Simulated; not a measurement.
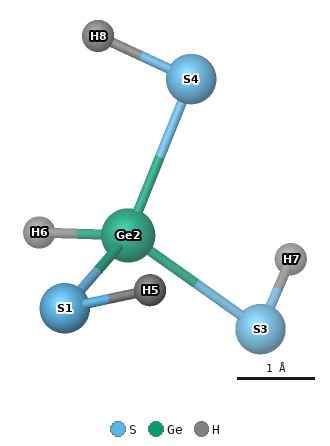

The input geometry (ball-and-stick view, seen at a tilt; atoms are numbered from 1 in the order of the input). Sticks mark near contacts. Bond lengths as drawn: Ge–H 1.54 Å, Ge–S 2.21 to 2.22 Å and H–S 1.34 Å.

## Molecular dynamics of GeH4S3 (part 1 of 2)

GeH4S3, computed with RKS r2SCAN-d3bjatm/6-31G*.

The geometry comes from this level: PBE0-D4/def2-TZVP. Figures and captions count atoms from 1; the log counts them from 0 in places.

### Log
```
Functional definition: r2SCAN
  name "r2SCAN"
  cite "Furness, Kaplan, Ning, Perdew & Sun, J. Phys. Chem. Lett. 11, 8208 (2020) doi:10.1021/acs.jpclett.0c02405"
  cite "Furness, Kaplan, Ning, Perdew & Sun, J. Phys. Chem. Lett. 11, 9248 (2020) doi:10.1021/acs.jpclett.0c03077"
  parent r2scan
  parameter k0 = 0.174
  parameter k1 = 0.065
  parameter a1 = 4.9479
  exchange = r2scan_x(k0 = k0, k1 = k1, a1 = a1)
  correlation = r2scan_c
1177 factors; their error is unknown
mean field evaluation 1: about -89078.6144 eV, gradient 2.4e1 eV
mean field evaluation 2: about -89078.1393 eV, gradient 3.1e1 eV
mean field evaluation 4: about -89079.9374 eV, gradient 9.0e-1 eV
mean field evaluation 8: about -89079.8892 eV, gradient 1.6e-1 eV
mean field evaluation 16: about -89079.8892 eV, gradient 1.1e-5 eV
mean field -89079.88922336 eV, -3273.6255484409 hartree, gradient 1.2e-5 eV, S^2 0.000000; 0 other end points of the search recorded, 0 dependent functions left out
the calculation of the forces begins
reference -89079.88923355 eV, -3273.6255488153 hartree; 42, 42 occupied and 58, 58 virtual orbitals, 1177 factors
md step     0: t =     0.00 fs  T =   262.5 K  F+E_penalty+E_count = -89079.96491745 eV  E_kin = 0.271446 eV  (27 SCF iters)
these checks for a lower state are left out or cut short: starts, cluster_reference, orbital_swaps, neighbouring_geometries, increment
1177 factors; their error is unknown
mean field -89079.89004823 eV, -3273.6255787544 hartree, gradient 1.0e-5 eV, S^2 0.000000; 0 other end points of the search recorded, 0 dependent functions left out
the calculation of the forces begins
reference -89079.89005841 eV, -3273.6255791285 hartree; 42, 42 occupied and 58, 58 virtual orbitals, 1177 factors
md step     1: t =     0.50 fs  T =   264.8 K  F+E_penalty+E_count = -89079.96571098 eV  E_kin = 0.273821 eV  (30 SCF iters)
[... from here on the SCF iterations and repeated set-up lines of each step are left out, up to the last step ...]
md step     2: t =     1.00 fs  T =   260.1 K  F+E_penalty+E_count = -89079.95606323 eV  E_kin = 0.268955 eV  (29 SCF iters)
md step     3: t =     1.50 fs  T =   236.0 K  F+E_penalty+E_count = -89079.93902997 eV  E_kin = 0.244049 eV  (30 SCF iters)
md step     4: t =     2.00 fs  T =   220.4 K  F+E_penalty+E_count = -89079.91904221 eV  E_kin = 0.227959 eV  (29 SCF iters)
md step     5: t =     2.50 fs  T =   198.5 K  F+E_penalty+E_count = -89079.89952337 eV  E_kin = 0.205314 eV  (29 SCF iters)
md step     6: t =     3.00 fs  T =   179.9 K  F+E_penalty+E_count = -89079.88478652 eV  E_kin = 0.186020 eV  (31 SCF iters)
md step     7: t =     3.50 fs  T =   181.6 K  F+E_penalty+E_count = -89079.87927266 eV  E_kin = 0.187808 eV  (30 SCF iters)
md step     8: t =     4.00 fs  T =   187.5 K  F+E_penalty+E_count = -89079.88191963 eV  E_kin = 0.193872 eV  (30 SCF iters)
md step     9: t =     4.50 fs  T =   214.1 K  F+E_penalty+E_count = -89079.88975697 eV  E_kin = 0.221368 eV  (29 SCF iters)
md step    10: t =     5.00 fs  T =   236.1 K  F+E_penalty+E_count = -89079.90034837 eV  E_kin = 0.244183 eV  (30 SCF iters)
md step    11: t =     5.50 fs  T =   240.6 K  F+E_penalty+E_count = -89079.91000538 eV  E_kin = 0.248810 eV  (29 SCF iters)
md step    12: t =     6.00 fs  T =   242.5 K  F+E_penalty+E_count = -89079.91604824 eV  E_kin = 0.250758 eV  (30 SCF iters)
md step    13: t =     6.50 fs  T =   258.7 K  F+E_penalty+E_count = -89079.91716124 eV  E_kin = 0.267542 eV  (30 SCF iters)
md step    14: t =     7.00 fs  T =   248.7 K  F+E_penalty+E_count = -89079.91252643 eV  E_kin = 0.257144 eV  (31 SCF iters)
md step    15: t =     7.50 fs  T =   228.4 K  F+E_penalty+E_count = -89079.90297855 eV  E_kin = 0.236181 eV  (31 SCF iters)
md step    16: t =     8.00 fs  T =   236.8 K  F+E_penalty+E_count = -89079.88925606 eV  E_kin = 0.244896 eV  (31 SCF iters)
md step    17: t =     8.50 fs  T =   209.5 K  F+E_penalty+E_count = -89079.87141551 eV  E_kin = 0.216639 eV  (31 SCF iters)
md step    18: t =     9.00 fs  T =   186.3 K  F+E_penalty+E_count = -89079.85299336 eV  E_kin = 0.192693 eV  (28 SCF iters)
md step    19: t =     9.50 fs  T =   167.8 K  F+E_penalty+E_count = -89079.83723605 eV  E_kin = 0.173505 eV  (31 SCF iters)
md step    20: t =    10.00 fs  T =   153.6 K  F+E_penalty+E_count = -89079.82823024 eV  E_kin = 0.158784 eV  (30 SCF iters)
md step    21: t =    10.50 fs  T =   168.6 K  F+E_penalty+E_count = -89079.82934989 eV  E_kin = 0.174298 eV  (30 SCF iters)
md step    22: t =    11.00 fs  T =   171.4 K  F+E_penalty+E_count = -89079.83827562 eV  E_kin = 0.177260 eV  (30 SCF iters)
md step    23: t =    11.50 fs  T =   184.3 K  F+E_penalty+E_count = -89079.85032008 eV  E_kin = 0.190547 eV  (31 SCF iters)
md step    24: t =    12.00 fs  T =   192.2 K  F+E_penalty+E_count = -89079.86186855 eV  E_kin = 0.198701 eV  (31 SCF iters)
md step    25: t =    12.50 fs  T =   189.8 K  F+E_penalty+E_count = -89079.87015588 eV  E_kin = 0.196272 eV  (30 SCF iters)
md step    26: t =    13.00 fs  T =   186.4 K  F+E_penalty+E_count = -89079.87333881 eV  E_kin = 0.192774 eV  (30 SCF iters)
md step    27: t =    13.50 fs  T =   189.5 K  F+E_penalty+E_count = -89079.87186801 eV  E_kin = 0.196000 eV  (31 SCF iters)
md step    28: t =    14.00 fs  T =   200.6 K  F+E_penalty+E_count = -89079.86710559 eV  E_kin = 0.207431 eV  (31 SCF iters)
md step    29: t =    14.50 fs  T =   186.8 K  F+E_penalty+E_count = -89079.86095255 eV  E_kin = 0.193196 eV  (29 SCF iters)
md step    30: t =    15.00 fs  T =   195.9 K  F+E_penalty+E_count = -89079.85598170 eV  E_kin = 0.202626 eV  (31 SCF iters)
md step    31: t =    15.50 fs  T =   204.5 K  F+E_penalty+E_count = -89079.85373961 eV  E_kin = 0.211428 eV  (31 SCF iters)
md step    32: t =    16.00 fs  T =   201.1 K  F+E_penalty+E_count = -89079.85553319 eV  E_kin = 0.207985 eV  (31 SCF iters)
md step    33: t =    16.50 fs  T =   179.2 K  F+E_penalty+E_count = -89079.86016029 eV  E_kin = 0.185307 eV  (31 SCF iters)
md step    34: t =    17.00 fs  T =   184.1 K  F+E_penalty+E_count = -89079.86638334 eV  E_kin = 0.190337 eV  (30 SCF iters)
md step    35: t =    17.50 fs  T =   178.6 K  F+E_penalty+E_count = -89079.87459664 eV  E_kin = 0.184710 eV  (31 SCF iters)
md step    36: t =    18.00 fs  T =   183.8 K  F+E_penalty+E_count = -89079.88282899 eV  E_kin = 0.190046 eV  (31 SCF iters)
md step    37: t =    18.50 fs  T =   202.1 K  F+E_penalty+E_count = -89079.88863790 eV  E_kin = 0.209000 eV  (29 SCF iters)
md step    38: t =    19.00 fs  T =   196.6 K  F+E_penalty+E_count = -89079.89052290 eV  E_kin = 0.203257 eV  (30 SCF iters)
md step    39: t =    19.50 fs  T =   209.9 K  F+E_penalty+E_count = -89079.88661681 eV  E_kin = 0.217042 eV  (29 SCF iters)
md step    40: t =    20.00 fs  T =   211.3 K  F+E_penalty+E_count = -89079.87598397 eV  E_kin = 0.218534 eV  (30 SCF iters)
md step    41: t =    20.50 fs  T =   194.2 K  F+E_penalty+E_count = -89079.86092636 eV  E_kin = 0.200810 eV  (30 SCF iters)
md step    42: t =    21.00 fs  T =   191.3 K  F+E_penalty+E_count = -89079.84672611 eV  E_kin = 0.197867 eV  (30 SCF iters)
md step    43: t =    21.50 fs  T =   175.9 K  F+E_penalty+E_count = -89079.83803025 eV  E_kin = 0.181890 eV  (30 SCF iters)
md step    44: t =    22.00 fs  T =   178.1 K  F+E_penalty+E_count = -89079.83782673 eV  E_kin = 0.184199 eV  (30 SCF iters)
md step    45: t =    22.50 fs  T =   193.7 K  F+E_penalty+E_count = -89079.84661186 eV  E_kin = 0.200259 eV  (29 SCF iters)
md step    46: t =    23.00 fs  T =   214.4 K  F+E_penalty+E_count = -89079.86045817 eV  E_kin = 0.221736 eV  (30 SCF iters)
md step    47: t =    23.50 fs  T =   239.4 K  F+E_penalty+E_count = -89079.87400738 eV  E_kin = 0.247601 eV  (30 SCF iters)
md step    48: t =    24.00 fs  T =   258.2 K  F+E_penalty+E_count = -89079.88054789 eV  E_kin = 0.266975 eV  (30 SCF iters)
md step    49: t =    24.50 fs  T =   264.2 K  F+E_penalty+E_count = -89079.87552018 eV  E_kin = 0.273233 eV  (29 SCF iters)
these checks for a lower state are left out or cut short: starts, cluster_reference, orbital_swaps, neighbouring_geometries, increment
1177 factors; their error is unknown
mean field -89079.78349027 eV, -3273.6216628217 hartree, gradient 1.1e-5 eV, S^2 0.000000; 0 other end points of the search recorded, 0 dependent functions left out
the calculation of the forces begins
reference -89079.78350055 eV, -3273.6216631994 hartree; 42, 42 occupied and 58, 58 virtual orbitals, 1177 factors
1177 factors; their error is unknown
mean field evaluation 416: about -89079.7835 eV, gradient 1.4e-3 eV
mean field -89079.78349027 eV, -3273.6216628217 hartree, gradient 1.1e-5 eV, S^2 0.000000; 1 other end points of the search recorded, 0 dependent functions left out
the calculation of the forces begins
reference -89079.78350055 eV, -3273.6216631994 hartree; 42, 42 occupied and 58, 58 virtual orbitals, 1177 factors
md step    50: t =    25.00 fs  T =   243.9 K  F+E_penalty+E_count = -89079.85867747 eV  E_kin = 0.252218 eV  (29 SCF iters)
```

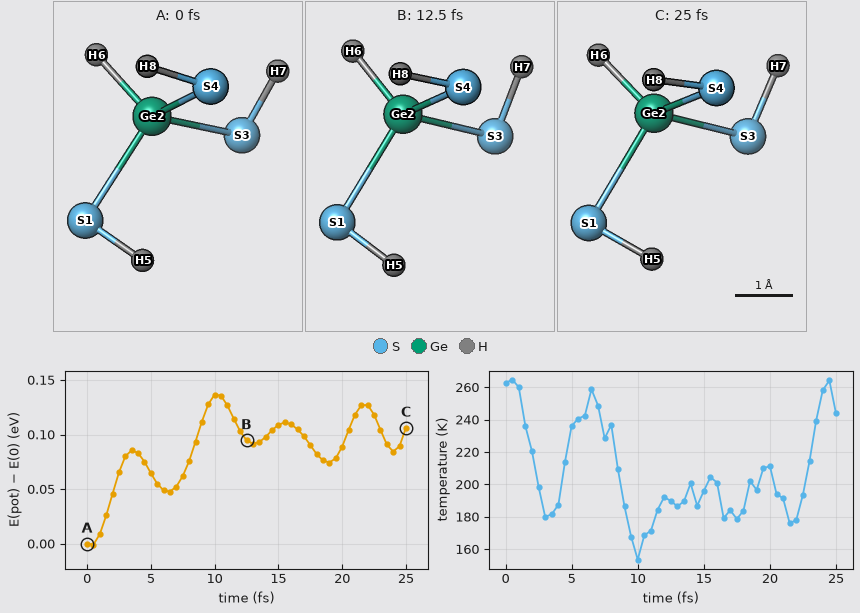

Frames of the molecular dynamics (ball-and-stick, seen at a tilt) above the curves, on which the letters mark them. The trajectory kept here has 51 frames over 25 fs. The temperature starts at 262 K, ranges from 154 to 265 K and averages 202 K over the second half. The potential energy ends 0.106 eV above its first value. After an unweighted best fit of the last frame on the first, the root-mean-square displacement is 0.14 Å, and H7 has moved furthest (0.24 Å).

```
Total energy: -89079.85868775 eV, -3273.6244262779 hartree
Atom 0 at    -1.152369     1.853766    -0.625776 Å, force     0.522069    -0.564283     0.369186 eV/Å
Atom 1 at     0.123201     0.252223     0.390963 Å, force    -0.586351    -0.232196    -1.426521 eV/Å
Atom 2 at     2.048723     0.167346    -0.744487 Å, force     0.270757    -0.123805     0.327543 eV/Å
Atom 3 at    -0.755483    -1.807931    -0.009822 Å, force    -0.175003     0.507083     0.410004 eV/Å
Atom 4 at    -1.042715     1.211559    -1.808390 Å, force    -0.073893     0.042380    -0.052574 eV/Å
Atom 5 at     0.224280     0.642564     1.833183 Å, force     0.071999     0.111188     0.731718 eV/Å
Atom 6 at     2.678949    -0.783166     0.018649 Å, force    -0.372696     0.308251    -0.204806 eV/Å
Atom 7 at    -1.929018    -1.588332     0.657598 Å, force     0.343117    -0.048619    -0.154551 eV/Å
Dipole moment:    -0.024357    -0.138058     0.333737 e Å
```

### Trajectory as extended XYZ (Å, eV, eV/Å), 25 of the 51 frames kept, from step=0 to step=50
```
8
Properties=species:S:1:pos:R:3:forces:R:3 step=0 time_fs=0.0 energy=-89079.96492 temperature=262.5
S    -1.1165    1.8606   -0.5697   -0.0814   0.1853   0.1078
Ge    0.1283    0.2646    0.3234    0.0306   0.0828   0.0695
S     2.0461    0.1984   -0.7822    0.0964   0.1401  -0.1429
S    -0.7470   -1.7635    0.1086    0.0411  -0.2123  -0.1246
H    -1.2307    1.2251   -1.7481   -0.0147  -0.0695  -0.1630
H     0.2921    0.6430    1.8034   -0.0104   0.0170   0.0600
H     2.4425   -0.9459   -0.1974    0.0717  -0.1609   0.0646
H    -1.7226   -1.5394    1.0063   -0.1335   0.0175   0.1286
8
Properties=species:S:1:pos:R:3:forces:R:3 step=2 time_fs=1.0 energy=-89079.95606 temperature=260.1
S    -1.1170    1.8604   -0.5720   -0.1289  -0.0367  -0.3102
Ge    0.1283    0.2637    0.3262    0.0533   0.1704   0.3184
S     2.0470    0.2013   -0.7817    0.2114  -0.3524   0.1602
S    -0.7463   -1.7641    0.1038   -0.2902  -0.1399   0.1707
H    -1.2325    1.2271   -1.7752    0.0534   0.1474   0.3243
H     0.2938    0.6304    1.8319   -0.0535  -0.0321  -0.2915
H     2.4351   -0.9563   -0.1676   -0.0460   0.3031  -0.2011
H    -1.7453   -1.5328    1.0007    0.2005  -0.0597  -0.1709
8
Properties=species:S:1:pos:R:3:forces:R:3 step=4 time_fs=2.0 energy=-89079.91904 temperature=220.4
S    -1.1175    1.8596   -0.5741   -0.1645  -0.1899  -0.6117
Ge    0.1283    0.2627    0.3294    0.0720   0.2370   0.5010
S     2.0479    0.2040   -0.7812    0.2565  -0.6664   0.3846
S    -0.7452   -1.7650    0.0992   -0.5596  -0.0842   0.3970
H    -1.2326    1.2287   -1.7980    0.1045   0.2966   0.6885
H     0.2973    0.6172    1.8572   -0.0901  -0.0601  -0.5689
H     2.4255   -0.9598   -0.1390   -0.0943   0.5861  -0.3877
H    -1.7663   -1.5297    0.9941    0.4755  -0.1190  -0.4027
8
Properties=species:S:1:pos:R:3:forces:R:3 step=6 time_fs=3.0 energy=-89079.88479 temperature=179.9
S    -1.1182    1.8592   -0.5764   -0.1787  -0.2598  -0.7378
Ge    0.1285    0.2618    0.3328    0.0725   0.2792   0.5885
S     2.0490    0.2061   -0.7805    0.2357  -0.7867   0.5063
S    -0.7443   -1.7662    0.0949   -0.7240  -0.0505   0.5217
H    -1.2345    1.2331   -1.8128    0.1387   0.3540   0.8773
H     0.3008    0.6027    1.8769   -0.1160  -0.0629  -0.7490
H     2.4136   -0.9568   -0.1175   -0.0782   0.6763  -0.4728
H    -1.7842   -1.5299    0.9834    0.6500  -0.1496  -0.5342
8
Properties=species:S:1:pos:R:3:forces:R:3 step=8 time_fs=4.0 energy=-89079.88192 temperature=187.5
S    -1.1196    1.8596   -0.5787   -0.1637  -0.2440  -0.6616
Ge    0.1290    0.2606    0.3362    0.0538   0.3065   0.5532
S     2.0504    0.2080   -0.7792    0.1559  -0.6897   0.4955
S    -0.7439   -1.7673    0.0898   -0.6920  -0.0537   0.4834
H    -1.2371    1.2437   -1.8186    0.1545   0.3101   0.8673
H     0.3056    0.5885    1.8868   -0.1331  -0.0446  -0.8077
H     2.4020   -0.9448   -0.1046   -0.0021   0.5541  -0.4321
H    -1.7917   -1.5322    0.9662    0.6267  -0.1386  -0.4979
8
Properties=species:S:1:pos:R:3:forces:R:3 step=10 time_fs=5.0 energy=-89079.90035 temperature=236.1
S    -1.1208    1.8597   -0.5812   -0.1307  -0.1540  -0.4262
Ge    0.1294    0.2594    0.3399    0.0333   0.3009   0.4084
S     2.0520    0.2092   -0.7778    0.0389  -0.4486   0.3963
S    -0.7438   -1.7687    0.0841   -0.4966  -0.0811   0.3158
H    -1.2362    1.2570   -1.8169    0.1510   0.1903   0.6928
H     0.3100    0.5720    1.8883   -0.1390  -0.0036  -0.7555
H     2.3931   -0.9263   -0.0955    0.1067   0.2940  -0.3036
H    -1.7915   -1.5341    0.9422    0.4365  -0.0978  -0.3282
8
Properties=species:S:1:pos:R:3:forces:R:3 step=12 time_fs=6.0 energy=-89079.91605 temperature=242.5
S    -1.1222    1.8595   -0.5841   -0.0859  -0.0094  -0.0655
Ge    0.1298    0.2583    0.3437    0.0016   0.2740   0.1529
S     2.0539    0.2099   -0.7761   -0.0909  -0.1679   0.2702
S    -0.7440   -1.7702    0.0784   -0.1861  -0.1238   0.0671
H    -1.2344    1.2722   -1.8106    0.1360   0.0134   0.3909
H     0.3125    0.5554    1.8821   -0.1301   0.0547  -0.5970
H     2.3840   -0.9069   -0.0859    0.2259  -0.0045  -0.1452
H    -1.7871   -1.5343    0.9146    0.1294  -0.0365  -0.0736
```

Time and hardware: a run of the calculation behind this (8 atoms in its input) took 1.7 min on 4 threads of Arm Neoverse V2. Launch command: `dft run in.yaml --threads 4 --pin off --events-out ev --progress --plain --max-ram 10444MiB`. The host was shared with other jobs. The program was a development build.
